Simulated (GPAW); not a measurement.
# Local fields in the dielectric function of Cu2O (Cuprite)

Aim: the dielectric function of Cu2O (Cuprite), with and without local fields.

Program: GPAW 26.7.0. Level of theory: PBE and many-body steps on it, plane waves. Results are calculated unless marked as measured.

The database entry behind the starting cell differs from later determinations by our own check (0.1 to 0.3 % short, probably kX units), so it need not match the best structure at ambient conditions.

## Step 1: Starting point

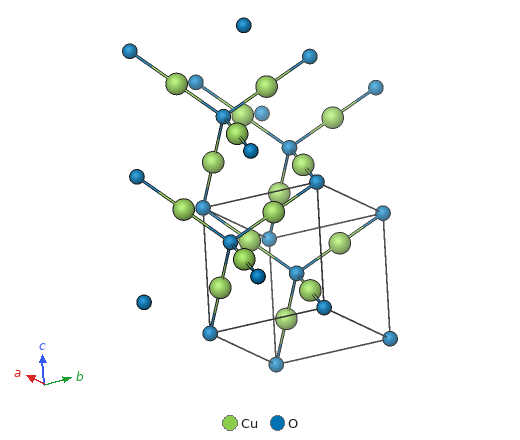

The starting structure, seen from a free direction (copper green, oxygen blue). 2×1×2 cells are drawn. Bonds to atoms that aren't drawn are left out. Some periodic images of atoms are drawn too.

Coordinates:

```xyz
6
Lattice="4.2600 0.0000 0.0000 0.0000 4.2600 0.0000 0.0000 0.0000 4.2600" Properties=species:S:1:pos:R:3 pbc="T T T"
Cu    1.0650    1.0650    1.0650
Cu    1.0650    3.1950    3.1950
Cu    3.1950    3.1950    1.0650
Cu    3.1950    1.0650    3.1950
O     0.0000    0.0000    0.0000
O     2.1300    2.1300    2.1300
```

The cell and positions come from the Crystallography Open Database and are kept as given unless a step says otherwise.

## Step 2: Empty states on the mesh, 6×6×6 mesh, 102 bands

This step: GPAW 26.7.0; DFT, PBE, plane waves, PAW.

The sums over transitions need many empty states on a uniform mesh; this step solves for them.

run.py

```python
import json
import numpy as np
from gpaw.mpi import world
from gpaw import GPAW

calc = GPAW('gs.gpw').fixed_density(kpts={'size': (6, 6, 6), 'gamma': True},
    nbands=119,
    convergence={'bands': 102},
    txt='nscf.txt')
calc.write('full.gpw', mode='all')
res = {}
kpts = calc.get_ibz_k_points()
res['kpts'] = kpts
res['eigenvalues'] = [calc.get_eigenvalues(kpt=k) for k in range(len(kpts))]
res['n_electrons'] = calc.get_number_of_electrons()

if world.rank == 0:
    with open('result.json', 'w') as f:
        json.dump(res, f, default=lambda x: x.tolist())
```

Run with:

```sh
$ mpirun -n 4 gpaw python run.py
```

Numbers of over 12 decimals in the logs are rounded to 6 here.

Log:

```text
Diagonalizing LCAO Hamiltonian
Converting LCAO to pw mode
convergence criteria:
- Maximum integral of absolute [eigenst]ate change: 4e-08 eV^2 / valence electron
maximum number of iterations: 100

SCF iterations
|iter     |     time |      energy | eigst |  dens |
|iter:   1|  |             | +3.81 |       |
|iter:   2|  |             | +2.41 |       |
|iter:   3|  |             | +1.33 |       |
[...]
|iter:  12|  |             | -6.38 |       |
|iter:  13|  |             | -7.02 |       |
|iter:  14|  |             | -7.56c|       |
SCF steps: 14
  __  _  _
 | _ |_)|_||  |
 |__||  | ||/\| - 26.7.0

Input parameters:
  mode=PW(ecut=600.0),
  convergence={'bands': 102},
  gpts=array([25, 25, 25]),
  kpts=MonkhorstPack(size=(6, 6, 6), gamma=True),
  maxiter=100,
  nbands=119,
  occupations=Occupations(name='fermi-dirac', width=0.001, fixmagmom=False),
  parallel={},
  xc=XC(name='PBE')
# Writing to full.gpw (mode='all')
  [... matrices ...]

timing:  # [seconds]
  Total: 0.236  # ━━━━━━━━━━━━━━━━━━━━━━━━━━━━━━━━━━━━━━━━━━━━━━━━━━━━━━━━━━━
```

It took 68 s on 4 MPI ranks of AMD EPYC 7R43, shared host; peak memory 0.96 GiB.

This step gave:

```
gap                                                           : 0.5438 eV
k of the valence top                                          : 0, 0, 0
k of the conduction bottom                                    : 0, 0, 0
least direct gap                                              : 0.5438 eV
k points computed                                             : 20
lowest point of the top converged band, above the valence top : 48.28 eV
```

On this mesh the gap is 0.544 eV.

## Step 3: RPA response

The response function is computed on a frequency grid, with local fields up to the given cutoff.

This step: linear response, RPA, on PBE, plane waves, PAW.

run.py

```python
import json
import numpy as np
from gpaw.mpi import world
from gpaw.response.df import DielectricFunction

df = DielectricFunction('full.gpw',
    ecut=50,
    nbands=102,
    eta=0.2,
    frequencies={'type': 'nonlinear', 'domega0': 0.05, 'omega2': 10.0},
    intraband=False,
    txt='df.txt')
res = {'optical': {}, 'eels': []}
for d in 'x':
    y0, y = df.get_dielectric_function(direction=d, xc='RPA', filename=None)
    res['optical'][d] = [y0.real, y0.imag, y.real, y.imag]
res['w'] = df.get_frequencies()
for q_c in [[0.1666666667, 0, 0], [0.5, 0, 0], [0.8333333333, 0, 0], [1.1666666667, 0, 0]]:
    res['eels'].append(df.get_eels_spectrum(q_c=q_c, xc='RPA', filename=None))

if world.rank == 0:
    with open('result.json', 'w') as f:
        json.dump(res, f, default=lambda x: x.tolist())
```

Run with:

```sh
$ mpirun -n 4 gpaw python run.py
```

Log:

```text
Using integrator: PointIntegrator
NonLinearFrequencyDescriptor(from 0.000 to 73.126 eV, 364 points)
Nonperiodic BCs:  [False False False]
Using integrator: PointIntegrator
NonLinearFrequencyDescriptor(from 0.000 to 73.126 eV, 364 points)
Nonperiodic BCs:  [False False False]

Calculating chi0 body with:
    Ground state adapter containing:
    Number of spins: 1
    Number of kpoints: 216
    Number of irreducible kpoints: 20
    Number of completely occupied states: 28
    Number of partially occupied states: 28
    Occupied states memory: 6.675720 M / cpu

    Linear response parametrization:
    q_c: [0.0, 0.0, 0.0]
    Number of frequency points: 364
    Planewave cutoff: 50.0
    Number of bands: 102
    Number of planewaves: 81
    Broadening (eta): 0.2
    comm.size: 4
    kncomm.size: 4
    blockcomm.size: 1

    Memory estimate of potentially large arrays:
        chi0_wGG: 36.441101 M / cpu
Integrating chi0 body.

Symmetries of q_c:
    Direct symmetries (Uq -> q): 24
    Indirect symmetries (TUq -> q): 24
In total 48 allowed symmetries.

  [... matrices ...]
20 groups of equivalent kpoints. 90.740741% reduction.

Integral kind: spectral function

Calculating chi0 optical extensions with:
    Ground state adapter containing:
    Number of spins: 1
    Number of kpoints: 216
    Number of irreducible kpoints: 20
    Number of completely occupied states: 28
    Number of partially occupied states: 28
    Occupied states memory: 6.675720 M / cpu

    Linear response parametrization:
    Number of frequency points: 364
    Planewave cutoff: 50.0
    Number of bands: 102
    Number of planewaves: 81
    Broadening (eta): 0.2
Integrating chi0 head and wings.

Symmetries of q_c:
    Direct symmetries (Uq -> q): 24
    Indirect symmetries (TUq -> q): 24
In total 48 allowed symmetries.

  [... matrices ...]
20 groups of equivalent kpoints. 90.740741% reduction.

Integral kind: spectral function wings

Calculating chi0 body with:
    Ground state adapter containing:
    Number of spins: 1
    Number of kpoints: 216
    Number of irreducible kpoints: 20
    Number of completely occupied states: 28
    Number of partially occupied states: 28
    Occupied states memory: 6.675720 M / cpu

    Linear response parametrization:
    q_c: [0.1666666667, 0.0, 0.0]
    Number of frequency points: 364
    Planewave cutoff: 50.0
    Number of bands: 102
    Number of planewaves: 69
    Broadening (eta): 0.2
    comm.size: 4
    kncomm.size: 4
    blockcomm.size: 1

    Memory estimate of potentially large arrays:
        chi0_wGG: 26.443542 M / cpu
Integrating chi0 body.

Symmetries of q_c:
    Direct symmetries (Uq -> q): 4
    Indirect symmetries (TUq -> q): 4
In total 8 allowed symmetries.

  [... matrices ...]
60 groups of equivalent kpoints. 72.222222% reduction.

Integral kind: spectral function

[... 3 further calls ...]
```

The job ended after 63 s (4 MPI ranks; peak memory 1.4 GiB).

This step gave:

```
ε at zero frequency           : 9.297
the same without local fields : 9.735
```

The static value is 9.30.

The ε₂ has structure finer than the step of the table below, so its rows give means over 2 eV, whole bins alone (the curve runs from 0 to 39.8 eV). Peaks (eV: height): xx, no local fields 3.0: 11.8; xx, local fields 3.0: 11.1.

RPA, broadening 0.2 eV. The ε₂ by photon energy; means over each step:

```
photon energy (eV)  xx, no local fields  xx, local fields
                 2                 5.23              4.87
                 4                 8.90              8.56
                 6                 3.26              3.24
                 8                 2.78              2.69
                10                 1.90              1.74
                12                 1.51              1.39
                14                 1.12              1.03
                16                0.937             0.864
                18                0.896             0.786
                20                0.670             0.546
                22                0.526             0.454
                24                0.452             0.406
                26                0.396             0.374
                28                0.348             0.305
                30                0.419             0.386
                32                0.361             0.368
                34                0.309             0.294
                36                0.288             0.272
                38                0.237             0.250
```

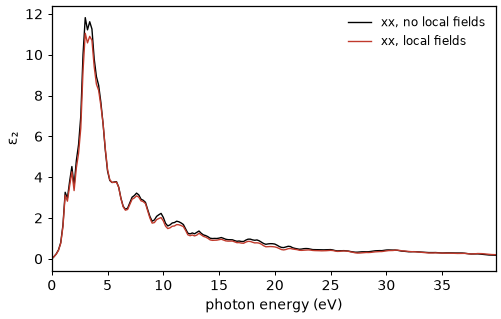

ε₂, plotted against photon energy.

Optical limit, local fields. Table of loss function, xx by energy loss; read off at these points:

```
energy loss (eV)  loss function, xx
             0.0                  0
             2.0             0.0335
             4.0              0.115
             6.0              0.284
             8.0              0.350
            10.0              0.538
            12.0              0.720
            14.0              0.909
            16.0              0.868
            16.4              0.917
            18.0              0.923
            19.0               1.13
            20.0               1.03
            22.0              0.834
            24.0              0.648
            26.0              0.577
            28.0              0.425
            30.0              0.465
            31.2              0.579
            32.0              0.559
            34.0              0.455
            36.0              0.434
            38.0              0.389
```

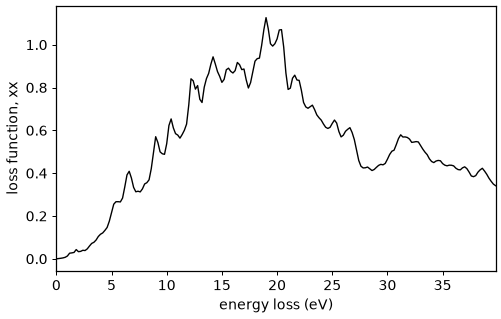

Loss function, xx, plotted against energy loss.

The -Im 1/eps(q) has structure finer than the step of the table below, so its rows give means over 5 eV, whole bins alone (the curve runs from 0 to 39.8 eV). Peaks (eV: height): q = 0.246 1/A 19.2: 1.01, 33.0: 0.663; q = 0.737 1/A 19.6: 0.868, 33.4: 0.677; q = 1.229 1/A 20.6: 0.640, 33.8: 0.632; q = 1.721 1/A 20.2: 0.425, 25.4: 0.496, 37.0: 0.586.

RPA, local fields; q along the first reciprocal vector. Table of -Im 1/eps(q) by energy loss; means over each step:

```
energy loss (eV)  q = 0.246 1/A  q = 0.737 1/A  q = 1.229 1/A  q = 1.721 1/A
               5          0.193          0.153          0.104         0.0789
              10          0.485          0.399          0.293          0.210
              15          0.757          0.666          0.494          0.326
              20          0.866          0.786          0.607          0.399
              25          0.613          0.601          0.564          0.448
              30          0.515          0.524          0.513          0.451
              35          0.587          0.602          0.597          0.523
```

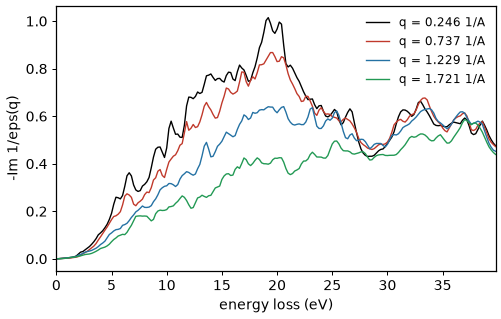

-Im 1/eps(q) against energy loss.

## Step 4: ALDA response

This step: linear response, ALDA, on PBE, plane waves, PAW.

run.py, as its differences from that of step 3:

```diff
@@ -14,7 +14,7 @@
 for d in 'x':
-    y0, y = df.get_dielectric_function(direction=d, xc='RPA', filename=None)
+    y0, y = df.get_dielectric_function(direction=d, xc='ALDA', filename=None)
     res['optical'][d] = [y0.real, y0.imag, y.real, y.imag]
 res['w'] = df.get_frequencies()
-for q_c in [[0.1666666667, 0, 0], [0.5, 0, 0], [0.8333333333, 0, 0], [1.1666666667, 0, 0]]:
-    res['eels'].append(df.get_eels_spectrum(q_c=q_c, xc='RPA', filename=None))
+for q_c in [[0.8333333333, 0, 0]]:
+    res['eels'].append(df.get_eels_spectrum(q_c=q_c, xc='ALDA', filename=None))
```

Run with:

```sh
$ mpirun -n 4 gpaw python run.py
```

Log:

```text
Using integrator: PointIntegrator
NonLinearFrequencyDescriptor(from 0.000 to 73.126 eV, 364 points)
Nonperiodic BCs:  [False False False]
Using integrator: PointIntegrator
NonLinearFrequencyDescriptor(from 0.000 to 73.126 eV, 364 points)
Nonperiodic BCs:  [False False False]

Calculating chi0 body with:
    Ground state adapter containing:
    Number of spins: 1
    Number of kpoints: 216
    Number of irreducible kpoints: 20
    Number of completely occupied states: 28
    Number of partially occupied states: 28
    Occupied states memory: 6.675720 M / cpu

    Linear response parametrization:
    q_c: [0.0, 0.0, 0.0]
    Number of frequency points: 364
    Planewave cutoff: 50.0
    Number of bands: 102
    Number of planewaves: 81
    Broadening (eta): 0.2
    comm.size: 4
    kncomm.size: 4
    blockcomm.size: 1

    Memory estimate of potentially large arrays:
        chi0_wGG: 36.441101 M / cpu
Integrating chi0 body.

Symmetries of q_c:
    Direct symmetries (Uq -> q): 24
    Indirect symmetries (TUq -> q): 24
In total 48 allowed symmetries.

  [... matrices ...]
20 groups of equivalent kpoints. 90.740741% reduction.

Integral kind: spectral function

Calculating chi0 optical extensions with:
    Ground state adapter containing:
    Number of spins: 1
    Number of kpoints: 216
    Number of irreducible kpoints: 20
    Number of completely occupied states: 28
    Number of partially occupied states: 28
    Occupied states memory: 6.675720 M / cpu

    Linear response parametrization:
    Number of frequency points: 364
    Planewave cutoff: 50.0
    Number of bands: 102
    Number of planewaves: 81
    Broadening (eta): 0.2
Integrating chi0 head and wings.

Symmetries of q_c:
    Direct symmetries (Uq -> q): 24
    Indirect symmetries (TUq -> q): 24
[...]
(l,m)   max weight  avg weight  included
[...]
In total: 0.999999 of the surface norm square is covered on average
      In total: 0.999999 of the surface norm square could be covered on average

    RSHE of atom 2
      (l,m)   max weight  avg weight  included
[...]
[... further lines of this kind ...]
      In total: 0.999999 of the surface norm square is covered on average
      In total: 0.999999 of the surface norm square could be covered on average

[...]
(4,-2)  0.00012800  0.00000755  yes
      (4,-1)  0.00001600  0.00000094  yes
[...]
[... further lines of this kind ...]
[...]
[... matrices ...]

Calculating chi0 body with:
    Ground state adapter containing:
    Number of spins: 1
    Number of kpoints: 216
    Number of irreducible kpoints: 20
    Number of completely occupied states: 28
    Number of partially occupied states: 28
    Occupied states memory: 6.675720 M / cpu

    Linear response parametrization:
    q_c: [0.8333333333, 0.0, 0.0]
    Number of frequency points: 364
    Planewave cutoff: 50.0
    Number of bands: 102
    Number of planewaves: 69
    Broadening (eta): 0.2
    comm.size: 4
    kncomm.size: 4
    blockcomm.size: 1

    Memory estimate of potentially large arrays:
        chi0_wGG: 26.443542 M / cpu
Integrating chi0 body.

Symmetries of q_c:
    Direct symmetries (Uq -> q): 4
    Indirect symmetries (TUq -> q): 4
In total 8 allowed symmetries.

  [... matrices ...]
60 groups of equivalent kpoints. 72.222222% reduction.

Integral kind: spectral function

Calculating ALDA kernel
Calculating f(G)
    Calculating PAW corrections

[...]
RSHE of atom 4
      (l,m)   max weight  avg weight  included
      In total: 1.000000 of the surface norm square is covered on average
      In total: 1.000000 of the surface norm square could be covered on average

    RSHE of atom 5
      (l,m)   max weight  avg weight  included
      In total: 1.000000 of the surface norm square is covered on average
      In total: 1.000000 of the surface norm square could be covered on average
```

Elapsed: 38 s, on 4 MPI ranks; peak memory 1.5 GiB.

Numbers from this step:

| Property | Result |
| --- | --- |
| ε at zero frequency | 9.429 |
| the same without local fields | 9.735 |

The static value is 9.43.

## Step 5: RPA response, local-field cutoff (6×6×6 mesh, 102 bands, screening to 5 eV, broadening 0.2 eV)

This step: linear response, RPA, on PBE, plane waves, PAW.

run.py, as its differences from that of step 4:

```diff
@@ -6,3 +6,3 @@
 df = DielectricFunction('full.gpw',
-    ecut=50,
+    ecut=5,
     nbands=102,
@@ -14,3 +14,3 @@
 for d in 'x':
-    y0, y = df.get_dielectric_function(direction=d, xc='ALDA', filename=None)
+    y0, y = df.get_dielectric_function(direction=d, xc='RPA', filename=None)
     res['optical'][d] = [y0.real, y0.imag, y.real, y.imag]
@@ -18,3 +18,3 @@
 for q_c in [[0.8333333333, 0, 0]]:
-    res['eels'].append(df.get_eels_spectrum(q_c=q_c, xc='ALDA', filename=None))
+    res['eels'].append(df.get_eels_spectrum(q_c=q_c, xc='RPA', filename=None))
```

Run with:

```sh
$ mpirun -n 4 gpaw python run.py
```

Log:

```text
Using integrator: PointIntegrator
NonLinearFrequencyDescriptor(from 0.000 to 73.126 eV, 364 points)
Nonperiodic BCs:  [False False False]
Using integrator: PointIntegrator
NonLinearFrequencyDescriptor(from 0.000 to 73.126 eV, 364 points)
Nonperiodic BCs:  [False False False]

Calculating chi0 body with:
    Ground state adapter containing:
    Number of spins: 1
    Number of kpoints: 216
    Number of irreducible kpoints: 20
    Number of completely occupied states: 28
    Number of partially occupied states: 28
    Occupied states memory: 6.675720 M / cpu

    Linear response parametrization:
    q_c: [0.0, 0.0, 0.0]
    Number of frequency points: 364
    Planewave cutoff: 5.0
    Number of bands: 102
    Number of planewaves: 1
    Broadening (eta): 0.2
    comm.size: 4
    kncomm.size: 4
    blockcomm.size: 1

    Memory estimate of potentially large arrays:
        chi0_wGG: 0.0055542 M / cpu
Integrating chi0 body.

Symmetries of q_c:
    Direct symmetries (Uq -> q): 24
    Indirect symmetries (TUq -> q): 24
In total 48 allowed symmetries.

  [... matrices ...]
20 groups of equivalent kpoints. 90.740741% reduction.

Integral kind: spectral function

Calculating chi0 optical extensions with:
    Ground state adapter containing:
    Number of spins: 1
    Number of kpoints: 216
    Number of irreducible kpoints: 20
    Number of completely occupied states: 28
    Number of partially occupied states: 28
    Occupied states memory: 6.675720 M / cpu

    Linear response parametrization:
    Number of frequency points: 364
    Planewave cutoff: 5.0
    Number of bands: 102
    Number of planewaves: 1
    Broadening (eta): 0.2
Integrating chi0 head and wings.

Symmetries of q_c:
    Direct symmetries (Uq -> q): 24
    Indirect symmetries (TUq -> q): 24
In total 48 allowed symmetries.

  [... matrices ...]
20 groups of equivalent kpoints. 90.740741% reduction.

Integral kind: spectral function wings

Calculating chi0 body with:
    Ground state adapter containing:
    Number of spins: 1
    Number of kpoints: 216
    Number of irreducible kpoints: 20
    Number of completely occupied states: 28
    Number of partially occupied states: 28
    Occupied states memory: 6.675720 M / cpu

    Linear response parametrization:
    q_c: [0.8333333333, 0.0, 0.0]
    Number of frequency points: 364
    Planewave cutoff: 5.0
    Number of bands: 102
    Number of planewaves: 1
    Broadening (eta): 0.2
    comm.size: 4
    kncomm.size: 4
    blockcomm.size: 1

    Memory estimate of potentially large arrays:
        chi0_wGG: 0.0055542 M / cpu
Integrating chi0 body.

Symmetries of q_c:
    Direct symmetries (Uq -> q): 4
    Indirect symmetries (TUq -> q): 4
In total 8 allowed symmetries.

  [... matrices ...]
60 groups of equivalent kpoints. 72.222222% reduction.

Integral kind: spectral function
```

Run time: 24 s. Hardware: 4 MPI ranks; peak memory 1.2 GiB; 95 s of CPU time.

Numbers from this step:

* ε at zero frequency: 9.735
* the same without local fields: 9.735

The static value is 9.74.

## Step 6: RPA response, fewer bands (6×6×6 mesh, 30 bands, screening to 50 eV, broadening 0.2 eV)

run.py, as its differences from that of step 5:

```diff
@@ -6,4 +6,4 @@
 df = DielectricFunction('full.gpw',
-    ecut=5,
-    nbands=102,
+    ecut=50,
+    nbands=30,
     eta=0.2,
@@ -17,3 +17,3 @@
 res['w'] = df.get_frequencies()
-for q_c in [[0.8333333333, 0, 0]]:
+for q_c in []:
     res['eels'].append(df.get_eels_spectrum(q_c=q_c, xc='RPA', filename=None))
```

Run with:

```sh
$ mpirun -n 4 gpaw python run.py
```

Log:

```text
Using integrator: PointIntegrator
NonLinearFrequencyDescriptor(from 0.000 to 23.274 eV, 238 points)
Nonperiodic BCs:  [False False False]
Using integrator: PointIntegrator
NonLinearFrequencyDescriptor(from 0.000 to 23.274 eV, 238 points)
Nonperiodic BCs:  [False False False]

Calculating chi0 body with:
    Ground state adapter containing:
    Number of spins: 1
    Number of kpoints: 216
    Number of irreducible kpoints: 20
    Number of completely occupied states: 28
    Number of partially occupied states: 28
    Occupied states memory: 6.675720 M / cpu

[...]
Number of spins: 1
    Number of kpoints: 216
    Number of irreducible kpoints: 20
    Number of completely occupied states: 28
    Number of partially occupied states: 28
    Occupied states memory: 6.675720 M / cpu

    Linear response parametrization:
    Number of frequency points: 238
    Planewave cutoff: 50.0
    Number of bands: 30
    Number of planewaves: 81
    Broadening (eta): 0.2
Integrating chi0 head and wings.

Symmetries of q_c:
    Direct symmetries (Uq -> q): 24
    Indirect symmetries (TUq -> q): 24
In total 48 allowed symmetries.

  [... matrices ...]
20 groups of equivalent kpoints. 90.740741% reduction.

Integral kind: spectral function wings
```

Wall time 12 s (4 MPI ranks); peak memory 1.3 GiB.

Numbers from this step:

- ε at zero frequency: 6.271
- the same without local fields: 6.371

(Part 1 of 2 ends here.)

[Paths, hosts, dates, memory and timing lines, banners, echoed tables and standing remarks are left out of the program output.]

[Logs are printed without paths, hosts, clocks, repeated set-up lines and the standing remarks that a program may print on its own settings, such as how far it seeks lower states.]

[Runs of the session that timed out or met a known fault of the program may be left out.]

[Hosts, paths, dates, database ids (printed as entryN), source tags and the programs' standing remarks are cut or masked in the printed files.]
